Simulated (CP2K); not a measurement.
# revPBE-D3(BJ)/TZV2P-MOLOPT-PBE-GTH (core potential) run of C2H4Cl2 (1,1-dichloroethane)

What is the energy change on altering one bond length of C2H4Cl2 (1,1-dichloroethane) at revPBE-D3(BJ)/TZV2P-MOLOPT-PBE-GTH (core potential)? 

The calculation is run with CP2K 2026.2.

**Measured values to compare with.**

NIST CCCBDB quotes, for the gas: dipole moment 2.06 D.

How close the calculation comes is told below.

## 1. The system as given

C2H4Cl2 has 8 atoms, charge 0, and is taken as a singlet. As SMILES, `CC(Cl)Cl`. Geometry: relaxed at PBE0-D4/def2-TZVP.

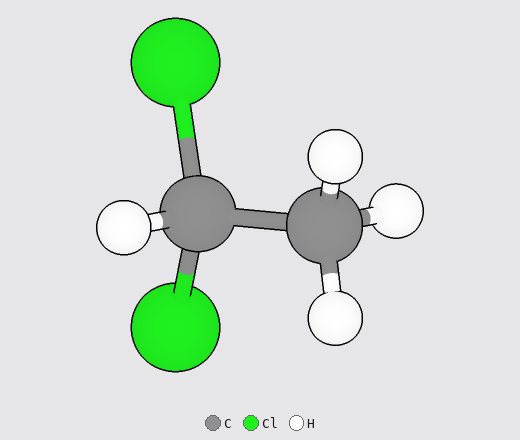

The structure, seen from a chosen angle (carbon grey, chlorine green, hydrogen white).

## 2. A single-point energy at revPBE-D3(BJ)/TZV2P-MOLOPT-PBE-GTH (core potential)

run.inp reads:

```
&GLOBAL
  PROJECT_NAME run
  RUN_TYPE ENERGY
  PRINT_LEVEL MEDIUM
&END GLOBAL

&FORCE_EVAL
  METHOD QUICKSTEP
  &DFT
    BASIS_SET_FILE_NAME BASIS_MOLOPT_UZH
    POTENTIAL_FILE_NAME POTENTIAL_UZH
    &QS
      METHOD GPW
      EPS_DEFAULT 1.0E-10
    &END QS
    &MGRID
      CUTOFF 400
      REL_CUTOFF 50
      NGRIDS 4
    &END MGRID
    &POISSON
      PERIODIC NONE
      POISSON_SOLVER MULTIPOLE
    &END POISSON
    &SCF
      SCF_GUESS ATOMIC
      EPS_SCF 1.0E-06
      MAX_SCF 100
      ADDED_MOS 3
      &DIAGONALIZATION
        ALGORITHM STANDARD
      &END DIAGONALIZATION
      &MIXING
        METHOD DIRECT_P_MIXING
        ALPHA 0.4
      &END MIXING
    &END SCF
    &XC
      &XC_FUNCTIONAL
        &PBE
          PARAMETRIZATION REVPBE
        &END PBE
      &END XC_FUNCTIONAL
      &VDW_POTENTIAL
        POTENTIAL_TYPE PAIR_POTENTIAL
        &PAIR_POTENTIAL
          TYPE DFTD3(BJ)
          PARAMETER_FILE_NAME dftd3.dat
          REFERENCE_FUNCTIONAL revPBE
          R_CUTOFF 15
        &END PAIR_POTENTIAL
      &END VDW_POTENTIAL
    &END XC
    &PRINT
      &MOMENTS
        PERIODIC F
        REFERENCE COM
        MAX_MOMENT 1
      &END MOMENTS
      &MO ON
        ENERGIES T
        OCCUPATION_NUMBERS T
        NDIGITS 6
        &EACH
          QS_SCF 0
        &END EACH
        ADD_LAST NUMERIC
      &END MO
      &HIRSHFELD OFF
      &END HIRSHFELD
    &END PRINT
  &END DFT
  &SUBSYS
    &CELL
      ABC 9.8 10.2 9.2
      PERIODIC NONE
    &END CELL
    &COORD
      UNIT bohr
      C      0.4025495     1.5082282    -0.0040062
      C     -0.3513568    -1.2196670     0.2489903
      Cl     2.0934386    -3.2421842    -0.8522098
      Cl    -3.2078857    -1.8287069    -1.4091877
      H      0.7361806     1.9800550    -1.9812834
      H     -1.1018237     2.7133444     0.7294154
      H      2.1299670     1.8516670     1.0690748
      H     -0.7010506    -1.7627176     2.1991877
    &END COORD
    &TOPOLOGY
      &CENTER_COORDINATES
      &END CENTER_COORDINATES
    &END TOPOLOGY
    &KIND C
      BASIS_SET TZV2P-MOLOPT-PBE-GTH-q4
      POTENTIAL GTH-PBE-q4
    &END KIND
    &KIND Cl
      BASIS_SET TZV2P-MOLOPT-PBE-GTH-q7
      POTENTIAL GTH-PBE-q7
    &END KIND
    &KIND H
      BASIS_SET TZV2P-MOLOPT-PBE-GTH-q1
      POTENTIAL GTH-PBE-q1
    &END KIND
  &END SUBSYS
&END FORCE_EVAL
```

The run is started by

```
$ OMP_NUM_THREADS=1 cp2k.psmp -i run.inp > run.out 2>&1
```

The log of the run:

```text
CP2K| version string:                                       CP2K version 2026.2
 CP2K| Input file name                                                   run.inp

 GLOBAL| Basis set file name                                    BASIS_MOLOPT_UZH
 GLOBAL| Potential file name                                       POTENTIAL_UZH
 GLOBAL| Coordinate file name                                      __STD_INPUT__
 GLOBAL| Method name                                                        CP2K
 GLOBAL| Project name                                                        run
 GLOBAL| Run type                                                         ENERGY
 GLOBAL| FFT library                                                       FFTW3
 GLOBAL| Diagonalization library                                       ScaLAPACK
 GLOBAL| Global print level                                               MEDIUM
 GLOBAL| Total number of message passing processes                             1
 GLOBAL| Number of threads for this process                                    1
 GLOBAL| CPU model name                                                  UNKNOWN

 CELL| Volume [angstrom^3]:                                           919.632000
 CELL| Vector a [angstrom]:       9.800     0.000     0.000   |a| =     9.800000
 CELL| Vector b [angstrom]:       0.000    10.200     0.000   |b| =    10.200000
 CELL| Vector c [angstrom]:       0.000     0.000     9.200   |c| =     9.200000
 CELL| Angle (b,c), alpha [degree]:                                    90.000000
 CELL| Angle (a,c), beta  [degree]:                                    90.000000
 CELL| Angle (a,b), gamma [degree]:                                    90.000000
 CELL| Numerically orthorhombic:                                             YES
 CELL| Periodicity                                                          NONE

 GENERATE|  Preliminary Number of Bonds generated:                             0
 GENERATE|  Achieved consistency in connectivity generation.

 PW_GRID| Information for grid number                                          1
 PW_GRID| Cutoff [a.u.]                                                     30.6
 PW_GRID| spherical cutoff:                                                   NO
 PW_GRID|   Bounds   1              0      49                Points:          50
 PW_GRID|   Bounds   2              0      49                Points:          50
 PW_GRID|   Bounds   3              0      49                Points:          50
 PW_GRID| Volume element (a.u.^3)  0.4965E-01     Volume (a.u.^3)      6205.9844
 PW_GRID| Grid span                                                    HALFSPACE

 DFT| Spin restricted Kohn-Sham (RKS) calculation                            RKS
 DFT| Multiplicity                                                             1
 DFT| Number of spin states                                                    1
 DFT| Charge                                                                   0
 DFT| Self-interaction correction (SIC)                                       NO
 DFT| Cutoffs: density                                              1.000000E-10
 DFT|          gradient                                             1.000000E-10
 DFT|          tau                                                  1.000000E-10
 DFT|          cutoff_smoothing_range                               0.000000E+00
 DFT| XC density smoothing                                                  NONE
 DFT| XC derivatives                                                          PW

 FUNCTIONAL| PBE:

 vdW POTENTIAL|                                                   Pair Potential
 vdW POTENTIAL|          DFT-D3 (Version 3.1)
 vdW POTENTIAL|          Potential Form: S. Grimme et al, JCP 132: 154104 (2010)
 vdW POTENTIAL|          BJ Damping: S. Grimme et al, JCC 32: 1456 (2011)
 vdW POTENTIAL|          Cutoff Radius [Bohr]:                             28.35
 vdW POTENTIAL|          s6 Scaling Factor:                               1.0000
 vdW POTENTIAL|          a1 Damping Factor:                               0.5238
 vdW POTENTIAL|          s8 Scaling Factor:                               2.3550
 vdW POTENTIAL|          a2 Damping Factor:                               3.5016
 vdW POTENTIAL|          Cutoff for CN calculation:                   0.1000E-05

 QS| Method:                                                                 GPW
 QS| Density plane wave grid type                        NON-SPHERICAL FULLSPACE
 QS| Number of grid levels:                                                    4
 QS| Density cutoff [a.u.]:                                                200.0
 QS| Multi grid cutoff [a.u.]: 1) grid level                               200.0
 QS|                           2) grid level                                66.7
 QS|                           3) grid level                                22.2
 QS|                           4) grid level                                 7.4
 QS| Grid level progression factor:                                          3.0
 QS| Relative density cutoff [a.u.]:                                        25.0
 QS| Interaction thresholds: eps_pgf_orb:                                1.0E-05
 QS|                         eps_filter_matrix:                          0.0E+00
 QS|                         eps_core_charge:                            1.0E-12
 QS|                         eps_rho_gspace:                             1.0E-10
 QS|                         eps_rho_rspace:                             1.0E-10
 QS|                         eps_gvg_rspace:                             1.0E-05
 QS|                         eps_ppl:                                    1.0E-02
[... 164 lines left out ...]
                  Iteration          Convergence                     Energy [au]
[... 7 lines left out ...]
 Energy components [Hartree]           Total Energy ::           -5.282044589276
                                        Band Energy ::           -1.313808155897
                                     Kinetic Energy ::            3.394620915655
                                   Potential Energy ::           -8.676665504931
[... 1 line left out ...]
                                        Core Energy ::           -8.294411848339
                                          XC Energy ::           -1.378447971455
                                     Coulomb Energy ::            4.390815230518
                       Total Pseudopotential Energy ::          -11.723548360395
                       Local Pseudopotential Energy ::          -12.387857835263
                    Nonlocal Pseudopotential Energy ::            0.664309474867
[... 21 lines left out ...]
                  Iteration          Convergence                     Energy [au]
[... 7 lines left out ...]
 Energy components [Hartree]           Total Energy ::          -14.771475091463
                                        Band Energy ::           -2.980459630123
                                     Kinetic Energy ::            5.565342680317
                                   Potential Energy ::          -20.336817771779
[... 1 line left out ...]
                                        Core Energy ::          -24.665063559671
                                          XC Energy ::           -2.740744659353
                                     Coulomb Energy ::           12.634333127562
                       Total Pseudopotential Energy ::          -30.289780942398
                       Local Pseudopotential Energy ::          -33.418312085125
                    Nonlocal Pseudopotential Energy ::            3.128531142726
[... 20 lines left out ...]
                  Iteration          Convergence                     Energy [au]
[... 6 lines left out ...]
 Energy components [Hartree]           Total Energy ::           -0.424114007691
                                        Band Energy ::           -0.198799540676
                                     Kinetic Energy ::            0.462903625467
                                   Potential Energy ::           -0.887017633158
[... 1 line left out ...]
                                        Core Energy ::           -0.479182004469
                                          XC Energy ::           -0.244447840446
                                     Coulomb Energy ::            0.299515837225
                       Total Pseudopotential Energy ::           -0.960851778720
                       Local Pseudopotential Energy ::           -0.960851778720
                    Nonlocal Pseudopotential Energy ::            0.000000000000
[... 20 lines left out ...]
  Step     Update method      Time    Convergence         Total energy    Change
  ------------------------------------------------------------------------------
  Decoupling Energy:                                               0.0000616466
     1 P_Mix/Diag. 0.40E+00    0.9     0.83764055       -43.6074604058 -4.36E+01
  Decoupling Energy:                                               0.0000286710
     2 P_Mix/Diag. 0.40E+00    1.0     0.55327348       -43.6926957696 -8.52E-02
  Decoupling Energy:                                               0.0000031291
     3 P_Mix/Diag. 0.40E+00    1.0     0.33544750       -43.7382506486 -4.56E-02
  Decoupling Energy:                                               0.0000061219
     4 P_Mix/Diag. 0.40E+00    1.0     0.20316487       -43.7642063354 -2.60E-02
  Decoupling Energy:                                               0.0000123659
     5 P_Mix/Diag. 0.40E+00    1.0     0.12155739       -43.7794090112 -1.52E-02
  Decoupling Energy:                                               0.0000170994
     6 P_Mix/Diag. 0.40E+00    1.0     0.07305486       -43.7884316462 -9.02E-03
  Decoupling Energy:                                               0.0000204014
     7 DIIS/Diag.  0.98E-03    1.0     0.04385491       -43.7938191527 -5.39E-03
  Decoupling Energy:                                               0.0000252417
     8 DIIS/Diag.  0.13E-03    1.0     0.00039923       -43.8018781632 -8.06E-03
  Decoupling Energy:                                               0.0000250791
     9 DIIS/Diag.  0.81E-04    1.0     0.00010795       -43.8018782040 -4.08E-08
  Decoupling Energy:                                               0.0000251597
    10 DIIS/Diag.  0.22E-04    1.0     0.00003564       -43.8018782153 -1.13E-08
  Decoupling Energy:                                               0.0000251424
    11 DIIS/Diag.  0.11E-04    1.0     0.00001483       -43.8018782159 -6.52E-10
  Decoupling Energy:                                               0.0000251472
    12 DIIS/Diag.  0.17E-05    1.0     0.00000158       -43.8018782162 -2.83E-10
  Decoupling Energy:                                               0.0000251467
    13 DIIS/Diag.  0.12E-05    1.0     0.00000087       -43.8018782162 -1.88E-12

  *** SCF run converged in    13 steps ***

  Electronic density on regular grids:        -26.0000000000        0.0000000000
  Core density on regular grids:               25.9999999979       -0.0000000021
  Total charge density on r-space grids:       -0.0000000021
  Total charge density g-space grids:          -0.0000000021

  Overlap energy of the core charge distribution:               0.00000130918311
  Self energy of the core charge distribution:                -99.69199866914792
  Core Hamiltonian energy:                                     25.85309840426355
  Hartree energy:                                              40.87146066204534
  Exchange-correlation energy:                                -10.81688293632875
  Dispersion energy:                                           -0.01755698623821

  Total energy:                                               -43.80187821622288

 MO| EIGENVALUES AND OCCUPATION NUMBERS
 MO|
 MO|  Index      Eigenvalue [a.u.]        Eigenvalue [eV]             Occupation
 MO|      1              -0.835632             -22.738698               2.000000
 MO|      2              -0.754895             -20.541737               2.000000
 MO|      3              -0.681595             -18.547142               2.000000
[... 12 lines of this table left out ...]
 MO|     16               0.052701               1.434063               0.000000
 MO| Sum:                                                              26.000000
 MO| E(Fermi):           -0.261820 a.u.         -7.124493 eV
 MO| Band gap:            0.225646 a.u.          6.140128 eV

 !-----------------------------------------------------------------------------!
                     Mulliken Population Analysis

 #  Atom  Element  Kind  Atomic population                           Net charge
       1     C        1          3.893870                              0.106130
       2     C        1          3.529089                              0.470911
       3     Cl       2          7.291398                             -0.291398
[... 4 lines of this table left out ...]
       8     H        3          0.968980                              0.031020
 # Total charge                             26.000000                 -0.000000

 !-----------------------------------------------------------------------------!

 ELECTRIC/MAGNETIC MOMENTS
  Reference Point [Bohr]              9.41639996      8.16906425      7.82389387
  Charges
    Electronic=    -26.00000000    Core=    26.00000000    Total=    -0.00000000
  Dipoles are based on the traditional operator.
  Dipole moment [Debye]
    X=  0.2941137E+00 Y=  0.1606074E+01 Z=  0.1260790E+01  Total=      2.0629028

 ENERGY| Total FORCE_EVAL ( QS ) energy [hartree]            -43.801878216222882

 MEMORY| Estimated peak process memory [MiB]                                 780

 -------------------------------------------------------------------------------
 ----                             MULTIGRID INFO                            ----
 -------------------------------------------------------------------------------
 count for grid        1:          19131          cutoff [a.u.]          200.00
 count for grid        2:          18943          cutoff [a.u.]           66.67
 count for grid        3:           8576          cutoff [a.u.]           22.22
 count for grid        4:           3838          cutoff [a.u.]            7.41
 total gridlevel count  :          50488

 -------------------------------------------------------------------------------
 -                                                                             -
 -                                T I M I N G                                  -
 -                                                                             -
 -------------------------------------------------------------------------------
 SUBROUTINE                       CALLS  ASD         SELF TIME        TOTAL TIME
                                MAXIMUM       AVERAGE  MAXIMUM  AVERAGE  MAXIMUM
 CP2K                                 1  1.0    0.105    0.105   13.588   13.588
 qs_energies                          1  2.0    0.000    0.000   13.116   13.116
 scf_env_do_scf                       1  3.0    0.000    0.000   12.816   12.816
 scf_env_do_scf_inner_loop           13  4.0    0.001    0.001   12.816   12.816
 qs_ks_update_qs_env                 13  5.0    0.000    0.000   10.933   10.933
 rebuild_ks_matrix                   13  6.0    0.000    0.000   10.931   10.931
 qs_ks_build_kohn_sham_matrix        13  7.0    0.001    0.001   10.931   10.931
 qs_vxc_create                       13  8.0    0.000    0.000    8.354    8.354
 xc_vxc_pw_create                    13  9.0    0.112    0.112    8.354    8.354
 fft_wrap_pw1pw2                    227 10.3    0.003    0.003    6.356    6.356
 fft_wrap_pw1pw2_200                146 11.7    0.064    0.064    6.146    6.146
 xc_rho_set_and_dset_create          13 10.0    0.074    0.074    5.431    5.431
 xc_functional_eval                  13 11.0    0.000    0.000    3.867    3.867
 pbe_lda_eval                        13 12.0    3.866    3.866    3.866    3.866
 xc_pw_derive                        78 11.0    0.001    0.001    3.723    3.723
 -------------------------------------------------------------------------------

 -------------------------------------------------------------------------------
```

Run time: 14 s. Hardware: 1 thread of Arm Neoverse V2, shared host; peak memory 0.76 GiB.

[end of part 1 of 2]
